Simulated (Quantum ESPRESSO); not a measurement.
# Monolayer T-TaSe2: surface electronic structure, part 2 of 7

Wanted: the bands by layer, the work function or ionisation potential, and valence spectra of monolayer T-TaSe2. The plain 1×1 cell leaves out the charge-density wave that the real sheet forms. Spin–orbit coupling is left out of the bands unless a step names it.

Quantum ESPRESSO 7.5; DFT, PBEsol, plane waves, ultrasoft GBRV pseudopotentials, scalar-relativistic.

So far. Step 2 (The crystal that the slab is cut from): The run ends at a pressure of -3.54 GPa, with forces up to 0.17 eV/Å.

## Step 3: Relaxing the atoms

System of this step: TaSe2. The cell holds 3 atoms: 2 Se and 1 Ta. Cell: a = 3.493 Å, b = 3.493 Å, c = 18.270 Å, α = 90.0°, β = 90.0°, γ = 120.0°. It derives from TaSe2. How the cell was made: sheets cut from a layered crystal; 1 sheet. Regions: L1, 1 atom (1 Se); L2, 1 atom (1 Ta); L3, 1 atom (1 Se). Vacuum lies along c.

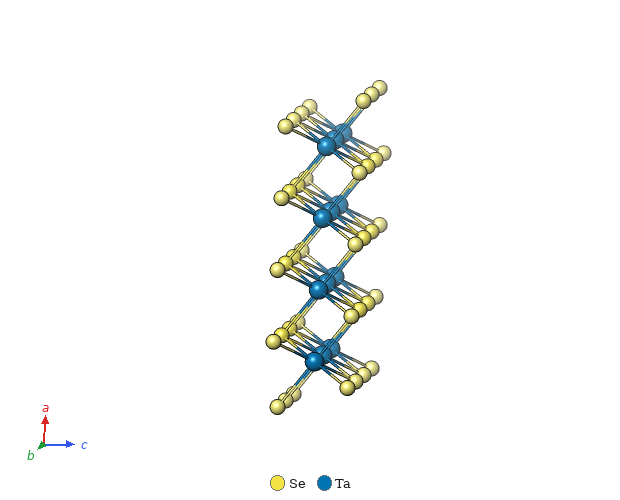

The cell of this step (selenium yellow, tantalum blue). 3×2×1 cells are drawn. Some periodic images of atoms are drawn too.

Levels and vacuum steps follow bond lengths, so the atoms are relaxed first. A dispersion term is on.

Input file relax.in:

```
&control
  calculation = 'relax'
  prefix = 'pes'
  outdir = './tmp'
  pseudo_dir = './pp'
  tprnfor = .true.
  nstep = 45
  forc_conv_thr = 0.00117
/
&system
  ibrav = 0
  nat = 3
  ntyp = 2
  ecutwfc = 40.0
  ecutrho = 200.0
  occupations = 'smearing'
  nbnd = 21
  smearing = 'fd'
  degauss = 0.00367
  nspin = 2
  starting_magnetization(2) = -0.046
  vdw_corr = 'dft-d3'
  dftd3_version = 4
/
&electrons
  conv_thr = 3e-09
  mixing_beta = 0.3
  electron_maxstep = 120
  mixing_mode = 'local-TF'
/
&ions
/
ATOMIC_SPECIES
Se 78.9710 se_pbesol_v1.uspp.F.UPF
Ta 180.9479 ta_pbesol_v1.uspp.F.UPF
CELL_PARAMETERS angstrom
 3.492970896 0.000000000 0.000000000
 -1.746485448 3.025001530 0.000000000
 0.000000000 0.000000000 18.269615059
ATOMIC_POSITIONS crystal
Se 0.666666667 0.333333333 0.589482319
Ta 0.000000000 0.000000000 0.500010014
Se 0.333333333 0.666666667 0.410517681
K_POINTS automatic
12 12 1 0 0 0
```

Command:

```
> OMP_NUM_THREADS=1 mpirun -n 8 pw.x -nk 8 -in relax.in > relax.out
```

The program printed:

```text
[banner, memory and clock lines left out]
Program PWSCF v.7.5 starts

          URL

     Message from routine setup:
     using ibrav=0 with symmetry is DISCOURAGED, use correct ibrav instead

     G-vector sticks info

     bravais-lattice index     =            0
     lattice parameter (alat)  =       6.6008  a.u.
     unit-cell volume          =    1302.7065 (a.u.)^3
     number of atoms/cell      =            3
     number of atomic types    =            2
     number of electrons       =        25.00
     number of Kohn-Sham states=           21
     kinetic-energy cutoff     =      40.0000  Ry
     charge density cutoff     =     200.0000  Ry
     scf convergence threshold =      3.0E-09
     mixing beta               =       0.3000
     number of iterations used =            8  local-TF  mixing
     energy convergence thresh.=      1.0E-04
     force convergence thresh. =      1.2E-03
     Exchange-correlation= SLA  PW   PSX  PSC
                           (   1   4  10   8   0   0   0)
     nstep                     =           45

     celldm(1)=   6.600758  celldm(2)=   0.000000  celldm(3)=   0.000000
     celldm(4)=   0.000000  celldm(5)=   0.000000  celldm(6)=   0.000000

     crystal axes: (cart. coord. in units of alat)
               a(1) = (   1.000000   0.000000   0.000000 )
               a(2) = (  -0.500000   0.866025   0.000000 )
               a(3) = (   0.000000   0.000000   5.230394 )

     reciprocal axes: (cart. coord. in units 2 pi/alat)
               b(1) = (  1.000000  0.577350 -0.000000 )
               b(2) = (  0.000000  1.154701  0.000000 )
               b(3) = (  0.000000 -0.000000  0.191190 )

     PseudoPot. # 1 for Se read from file:
     ./pp/se_pbesol_v1.uspp.F.UPF
     Pseudo is Ultrasoft + core correction, Zval =  6.0
     Generated by new atomic code, or converted to UPF format
     Using radial grid of  877 points,  6 beta functions with:
                l(1) =   0
                l(2) =   0
                l(3) =   1
                l(4) =   1
                l(5) =   2
                l(6) =   2
     Q(r) pseudized with  8 coefficients,  rinner =    1.300   1.300   1.300
                                                       1.300   1.300

     PseudoPot. # 2 for Ta read from file:
     ./pp/ta_pbesol_v1.uspp.F.UPF
     Pseudo is Ultrasoft + core correction, Zval = 13.0
     Generated by new atomic code, or converted to UPF format
     Using radial grid of  921 points,  7 beta functions with:
                l(1) =   0
                l(2) =   0
                l(3) =   1
                l(4) =   1
                l(5) =   2
                l(6) =   2
                l(7) =   3
     Q(r) pseudized with  6 coefficients,  rinner =    1.300   1.300   1.300
                                                       1.300   1.300   1.300
                                                       1.300

     atomic species   valence    mass     pseudopotential
     Se                6.00    78.97100     Se( 1.00)
     Ta               13.00   180.94790     Ta( 1.00)

     Starting magnetic structure
     atomic species   magnetization
     Se              0.000
     Ta             -0.046

      6 Sym. Ops. (no inversion) found

   Cartesian axes

     site n.     atom                  positions (alat units)
         1        Se     tau(   1) = (   0.5000000   0.2886751   3.0832250  )
         2        Ta     tau(   2) = (   0.0000000   0.0000000   2.6152495  )
         3        Se     tau(   3) = (  -0.0000000   0.5773503   2.1471693  )

     DFT-D3 Dispersion Correction (3-body terms):
       Reference C6 values for interpolation:

         atom   Coordination number   C6
         Se         0.000           427.35
         Se         0.990           427.57
         Se         1.981           421.05
         Ta         0.000          2327.65
         Ta         1.946          1319.50
         Ta         2.899           917.54

       Values used:

         atom   Coordination number  R0_AB[au]  C6      C8
         Se         3.492            3.332    421.05  29958.36
         Ta         8.989            3.872    917.54 163439.10
         Se         3.491            3.332    421.05  29958.36

         Molecular C6 ( Ry / a.u.^6 ) =      5075.13

     number of k points=    19  Fermi-Dirac smearing, width (Ry)=  0.0037
                       cart. coord. in units 2pi/alat
        k(    1) = (   0.0000000   0.0000000   0.0000000), wk =   0.0069444
        k(    2) = (   0.0000000   0.0962250   0.0000000), wk =   0.0416667
        k(    3) = (   0.0000000   0.1924501   0.0000000), wk =   0.0416667
        k(    4) = (   0.0000000   0.2886751   0.0000000), wk =   0.0416667
        k(    5) = (   0.0000000   0.3849002   0.0000000), wk =   0.0416667
        k(    6) = (   0.0000000   0.4811252   0.0000000), wk =   0.0416667
        k(    7) = (   0.0000000  -0.5773503   0.0000000), wk =   0.0208333
        k(    8) = (   0.0833333   0.1443376   0.0000000), wk =   0.0416667
        k(    9) = (   0.0833333   0.2405626   0.0000000), wk =   0.0833333
        k(   10) = (   0.0833333   0.3367877   0.0000000), wk =   0.0833333
        k(   11) = (   0.0833333   0.4330127   0.0000000), wk =   0.0833333
        k(   12) = (   0.0833333   0.5292377   0.0000000), wk =   0.0833333
        k(   13) = (   0.1666667   0.2886751   0.0000000), wk =   0.0416667
        k(   14) = (   0.1666667   0.3849002   0.0000000), wk =   0.0833333
        k(   15) = (   0.1666667   0.4811252   0.0000000), wk =   0.0833333
        k(   16) = (   0.1666667   0.5773503   0.0000000), wk =   0.0416667
        k(   17) = (   0.2500000   0.4330127   0.0000000), wk =   0.0416667
        k(   18) = (   0.2500000   0.5292377   0.0000000), wk =   0.0833333
        k(   19) = (   0.3333333   0.5773503   0.0000000), wk =   0.0138889

     Dense  grid:    62273 G-vectors     FFT dimensions: (  30,  30, 160)

     Smooth grid:    44485 G-vectors     FFT dimensions: (  27,  27, 144)

     Generating pointlists ...
     new r_m :   0.3066 (alat units)  2.0236 (a.u.) for type    1
     new r_m :   0.3066 (alat units)  2.0236 (a.u.) for type    2

     Initial potential from superposition of free atoms

     starting charge      24.9989, renormalised to      25.0000

     negative rho (up, down):  4.436E-02 4.866E-02
     Starting wfcs are   21 randomized atomic wfcs

     per-process dynamical memory:    69.2 Mb

     Self-consistent Calculation

     iteration #  1     ecut=    40.00 Ry     beta= 0.30
     Davidson diagonalization with overlap
[...]
Se               0.3333333330        0.6666666670        0.4111383052
End final coordinates

     XML data file

     lsda relaxation :  a final configuration with zero
                        absolute magnetization has been found

     the program is checking if it is really the minimum energy structure
     by performing a new scf iteration without any "electronic" history

     Initial potential from superposition of free atoms

     starting charge      24.9989, renormalised to      25.0000

[...]
per-process dynamical memory:   103.0 Mb

     Self-consistent Calculation

[...]
total energy              =    -228.58811335 Ry
[...]
iteration # 10     ecut=    40.00 Ry     beta= 0.30
     Davidson diagonalization with overlap
     ethr =  4.01E-07,  avg # of iterations =  6.1

[...]
total energy              =    -228.58812942 Ry
     estimated scf accuracy    <       0.00000401 Ry

     total magnetization       =     0.00 Bohr mag/cell
     absolute magnetization    =     0.00 Bohr mag/cell

     iteration # 11     ecut=    40.00 Ry     beta= 0.30
     Davidson diagonalization with overlap
     ethr =  1.60E-08,  avg # of iterations =  4.3

     negative rho (up, down):  4.852E-02 4.852E-02

     total energy              =    -228.58813025 Ry
     estimated scf accuracy    <       0.00000041 Ry

     total magnetization       =    -0.00 Bohr mag/cell
     absolute magnetization    =     0.00 Bohr mag/cell

     iteration # 12     ecut=    40.00 Ry     beta= 0.30
     Davidson diagonalization with overlap
     ethr =  1.63E-09,  avg # of iterations =  2.0

     negative rho (up, down):  4.852E-02 4.852E-02

     total energy              =    -228.58813035 Ry
     estimated scf accuracy    <       0.00000002 Ry

     total magnetization       =     0.00 Bohr mag/cell
     absolute magnetization    =     0.00 Bohr mag/cell

     iteration # 13     ecut=    40.00 Ry     beta= 0.30
     Davidson diagonalization with overlap
     ethr =  6.36E-11,  avg # of iterations =  4.5

     negative rho (up, down):  4.852E-02 4.852E-02

     total energy              =    -228.58813038 Ry
     estimated scf accuracy    <          6.8E-09 Ry

     total magnetization       =     0.00 Bohr mag/cell
     absolute magnetization    =     0.00 Bohr mag/cell

     iteration # 14     ecut=    40.00 Ry     beta= 0.30
     Davidson diagonalization with overlap
     ethr =  2.73E-11,  avg # of iterations =  2.0

     negative rho (up, down):  4.852E-02 4.852E-02

     total energy              =    -228.58813039 Ry
     estimated scf accuracy    <          2.0E-10 Ry

     total magnetization       =     0.00 Bohr mag/cell
     absolute magnetization    =     0.00 Bohr mag/cell

     iteration # 15     ecut=    40.00 Ry     beta= 0.30
     Davidson diagonalization with overlap
     ethr =  8.13E-13,  avg # of iterations =  4.2

     negative rho (up, down):  4.852E-02 4.852E-02

     total energy              =    -228.58813039 Ry
     estimated scf accuracy    <          1.5E-10 Ry

     total magnetization       =     0.00 Bohr mag/cell
     absolute magnetization    =     0.00 Bohr mag/cell

     iteration # 16     ecut=    40.00 Ry     beta= 0.30
     Davidson diagonalization with overlap
     ethr =  6.00E-13,  avg # of iterations =  1.6

     negative rho (up, down):  4.852E-02 4.852E-02

     total energy              =    -228.58813039 Ry
     estimated scf accuracy    <          4.7E-11 Ry

     total magnetization       =     0.00 Bohr mag/cell
     absolute magnetization    =     0.00 Bohr mag/cell

     iteration # 17     ecut=    40.00 Ry     beta= 0.30
     Davidson diagonalization with overlap
     ethr =  1.88E-13,  avg # of iterations =  2.1

     negative rho (up, down):  4.852E-02 4.852E-02

     Magnetic moment per site  (integrated on atomic sphere of radius R)
     atom   1 (R=0.307)  charge=  4.0454  magn= -0.0000
     atom   2 (R=0.307)  charge=  9.9080  magn=  0.0000
     atom   3 (R=0.307)  charge=  4.0454  magn= -0.0000

     End of self-consistent calculation

 ------ SPIN UP ------------

[...]
k = 0.0000-0.5774 0.0000 (  5538 PWs)   bands (ev):

[...]
------ SPIN DOWN ----------

[...]
k = 0.0000-0.5774 0.0000 (  5538 PWs)   bands (ev):

[...]
k = 0.0833 0.5292 0.0000 (  5545 PWs)   bands (ev):

[...]
4.6386   5.3759   5.8361   7.5369   7.7123

          k = 0.1667 0.2887 0.0000 (  5557 PWs)   bands (ev):

[...]
4.2015   5.7040   6.2035   6.6415   7.0883

          k = 0.1667 0.3849 0.0000 (  5565 PWs)   bands (ev):

[...]
4.8129   6.3046   6.4851   6.8750   7.2253

          k = 0.1667 0.4811 0.0000 (  5565 PWs)   bands (ev):

[...]
5.0350   5.9177   6.4798   7.3047   7.7719

          k = 0.1667 0.5774 0.0000 (  5554 PWs)   bands (ev):

   -68.5185 -35.1261 -35.0299 -34.8928 -12.8312 -12.5149  -5.7920  -4.5099
    -3.5795  -3.2694  -2.9622  -2.4235   0.4329   2.2698   2.4793   3.8175
     4.7447   6.0894   6.1879   7.9335   8.2501

          k = 0.2500 0.4330 0.0000 (  5571 PWs)   bands (ev):

   -68.5189 -35.1069 -35.0365 -34.8950 -12.7629 -12.7503  -5.2175  -4.6176
    -3.5932  -3.3260  -3.3071  -2.3521   1.0890   1.3318   2.6587   3.3909
     5.1522   6.2887   6.9861   7.0278   7.6383

          k = 0.2500 0.5292 0.0000 (  5564 PWs)   bands (ev):

   -68.5183 -35.1083 -35.0555 -34.8916 -12.7018 -12.5702  -5.3531  -4.6039
    -4.0209  -3.2883  -3.1418  -2.6686   1.0575   1.7886   2.3338   3.7168
     4.8592   6.1167   7.0466   7.6617   8.5384

          k = 0.3333 0.5774 0.0000 (  5550 PWs)   bands (ev):

   -68.5181 -35.0857 -35.0857 -34.8902 -12.5931 -12.5930  -4.9682  -4.6434
    -4.6432  -3.0496  -3.0496  -3.0369   1.5220   1.7947   1.7947   4.2945
     4.2945   5.9980   7.8978   7.8979   8.3340

     the Fermi energy is     0.3035 ev

!    total energy              =    -228.58813039 Ry
     estimated scf accuracy    <          2.1E-12 Ry
     smearing contrib. (-TS)   =      -0.00089352 Ry
     internal energy E=F+TS    =    -228.58723687 Ry

     The total energy is F=E-TS. E is the sum of the following terms:
     one-electron contribution =    -725.94533335 Ry
     hartree contribution      =     363.48437464 Ry
     xc contribution           =    -100.83878203 Ry
     ewald contribution        =     234.76937141 Ry
     DFT-D3 Dispersion         =      -0.05686753 Ry

     total magnetization       =     0.00 Bohr mag/cell
     absolute magnetization    =     0.00 Bohr mag/cell

     convergence has been achieved in  17 iterations

     negative rho (up, down):  4.852E-02 4.852E-02

     Forces acting on atoms (cartesian axes, Ry/au):

     atom    1 type  1   force =     0.00000000    0.00000000    0.00000285
     atom    2 type  2   force =     0.00000000   -0.00000000    0.00002344
     atom    3 type  1   force =     0.00000000   -0.00000000   -0.00002629

     Total force =     0.000035     Total SCF correction =     0.000003
     Energy error            =      2.1E-05 Ry
     Gradient error          =      2.6E-05 Ry/Bohr

     bfgs converged in   4 scf cycles and   3 bfgs steps
     (criteria: energy <  1.0E-04 Ry, force <  1.2E-03 Ry/Bohr)

     End of BFGS Geometry Optimization

     Final energy             =    -228.5881303870 Ry

     File ./tmp/pes.bfgs deleted, as requested
Begin final coordinates

ATOMIC_POSITIONS (crystal)
Se               0.6666666670        0.3333333330        0.5888693792
Ta               0.0000000000        0.0000000000        0.5000023296
Se               0.3333333330        0.6666666670        0.4111383052
End final coordinates

     XML data file, charge density, pseudopotentials, collected wavefunctions

                                        0.00s GPU  (    1234 calls)
```

The job ended after 85 s (8 MPI ranks of Arm Neoverse V2, shared host).

The steps of the relaxation:

```csv
step,energy less that of the first step (eV),largest force (eV/Å)
1,0.0000,0.1581
2,-0.0009,0.1126
3,-0.0015,0.0625
4,-0.0018,0.0007
5,-0.0018,0.0007
```

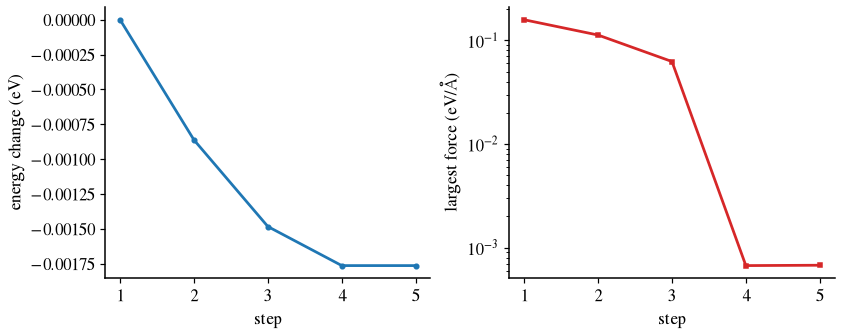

Energy and largest force along the relaxation.

The atoms that moved most (Å):

```csv
atom,dx,dy,dz,length
Se3,0.000,0.000,0.011,0.011
Se1,0.000,0.000,-0.011,0.011
```

Final coordinates:

```cif
data_structure
_symmetry_space_group_name_H-M 'P 1'
_symmetry_Int_Tables_number 1
_cell_length_a 3.4930
_cell_length_b 3.4930
_cell_length_c 18.2696
_cell_angle_alpha 90.000
_cell_angle_beta 90.000
_cell_angle_gamma 120.000
_cell_volume 193.04
loop_
_atom_site_label
_atom_site_type_symbol
_atom_site_fract_x
_atom_site_fract_y
_atom_site_fract_z
_atom_site_occupancy
Se1 Se 0.66667 0.33333 0.58887 1
Ta2 Ta 0.00000 0.00000 0.50000 1
Se3 Se 0.33333 0.66667 0.41114 1
```

Numbers from this step:

* free energy: -3110.1000 eV
* Fermi energy: 0.3035 eV

The relaxation ends 0.6 meV an atom lower, with a largest force of 6.8e-4 eV/Å.

(Continued in part 3 of 7.)

[Logs are printed without paths, hosts, clocks, repeated set-up lines and the standing remarks that a program may print on its own settings, such as how far it seeks lower states.]

[Hosts, paths, dates, database ids (printed as entryN), source tags and the programs' standing remarks are cut or masked in the printed files.]

[Maps of the electrostatic potential energy from the unnamed code leave out the sawtooth potential of an applied field or a dipole correction, so their vacuum need not be flat; work functions include it.]
